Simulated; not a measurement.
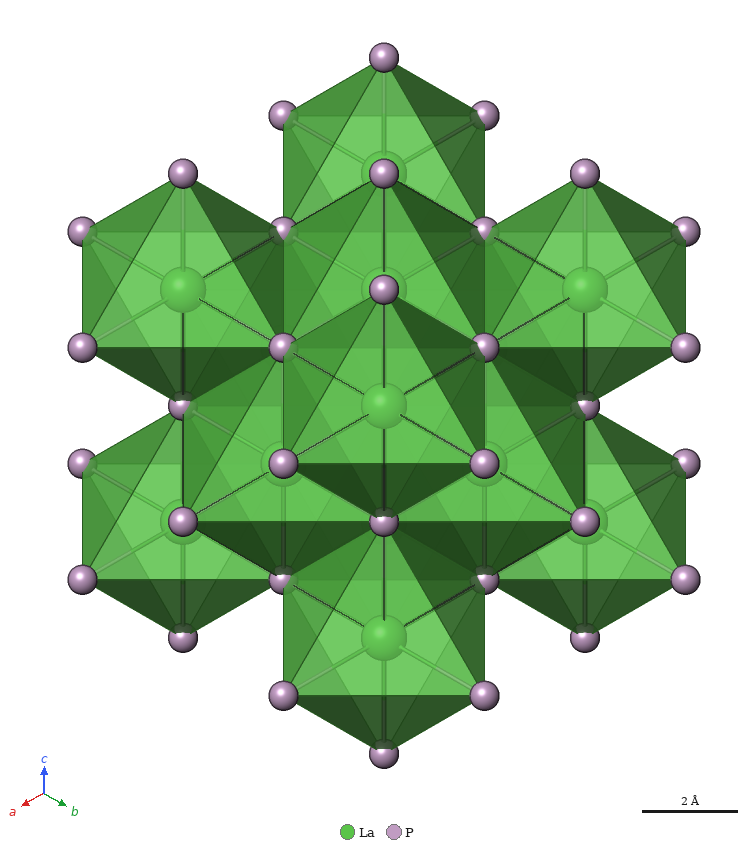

A polyhedral rendering, viewed along [111]. The conventional unit cell is outlined; an atom on or near a face, edge or corner is repeated at each equivalent position. Some neighbours outside the box are added.

Size of the cell: a = 6.03 Å, b = 6.03 Å, c = 6.03 Å, α = 90.00°, β = 90.00°, γ = 90.00°.

Treated as bonds: La–P up to 3.80 Å (cut-off distances).

The composition is LaP.

### What are the crystal system and the lattice centring?

Face-centred cubic.

### How many neighbours does P have, and of what kind?

Each P has six La in an octahedral arrangement at about 3.0 Å.

### To which atoms is each La bonded?

Each La has six P in an octahedral arrangement at about 3.0 Å.

### Describe the connectivity.

The bonds build a three-dimensional framework.

### Name the polyhedra and say how they connect.

The polyhedra are LaP6 octahedra; they share corners and edges.

Starting structure: a structure as deposited in the Crystallography Open Database. Earlier steps of the study may have refined or changed the cell and positions. It was run through an electronic-structure code as a DFT input.

Run time: the run behind this (16 atoms in its input) took 3.2 min of wall time on one thread of Arm Neoverse V1. Launch command: `dft run input.yaml --threads 1 --pin off --max-ram 3072MiB --backend cpu --events-out ev --progress --plain --runs-dir out`. The host was shared with other jobs. The program was a development build.
